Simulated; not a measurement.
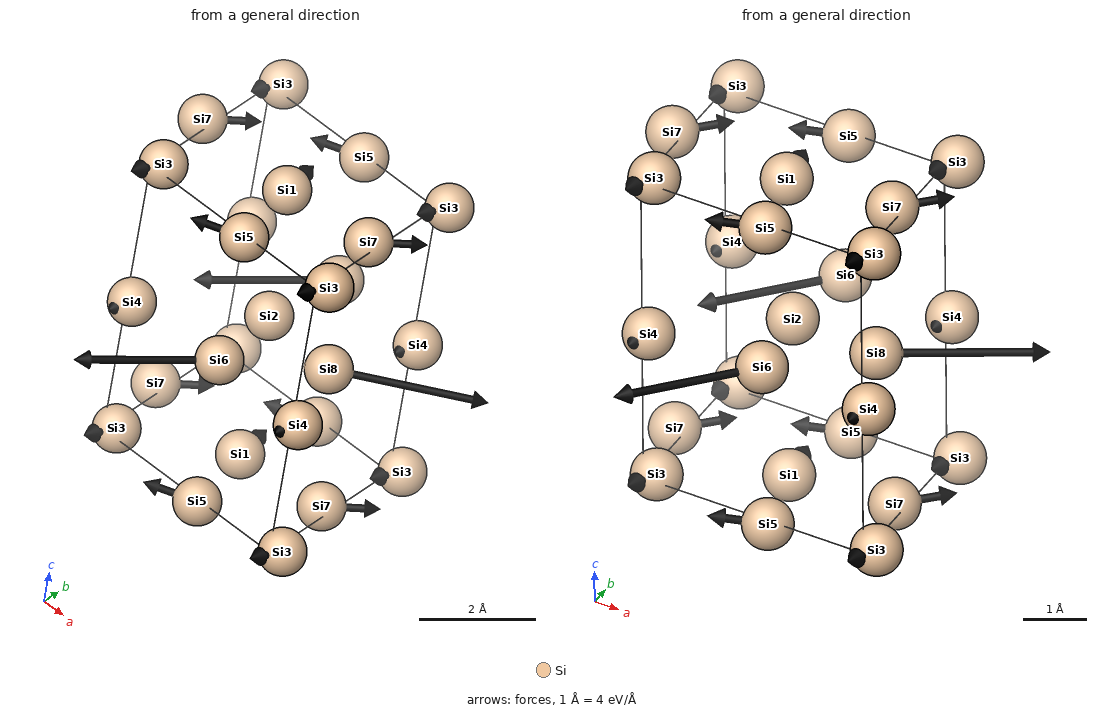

A spheres-only rendering, viewed from two general directions. One cell (the run's own, in a reduced setting) is framed, with atoms on its boundary repeated. The arrows are the computed forces on the atoms.

System: Si. Results below were computed with DFT r2SCAN, scalar-relativistic, plane waves, PAW; the settings were a plane-wave cutoff of 500 eV, k-points about 0.12 Å⁻¹ apart, Gaussian smearing of 0.15 eV, no spin polarisation.

Could this be the end point of a relaxation?

Answer. No. The atoms still feel forces of up to about 9.7 eV/Å, far above a usual threshold of 0.01 to 0.03 eV/Å.

It goes back to a structure listed in the Materials Project. The cell was then strained or its atoms displaced on purpose. An electronic-structure calculation with the program was run on it.

Timing: the r2SCAN single point behind this (8 atoms in its input) took 2.3 min (wall time) on 2 threads of Intel Xeon Platinum 8488C (Sapphire Rapids), with a peak memory of 2.6 GiB. The host was shared with other jobs. The program was a development build.
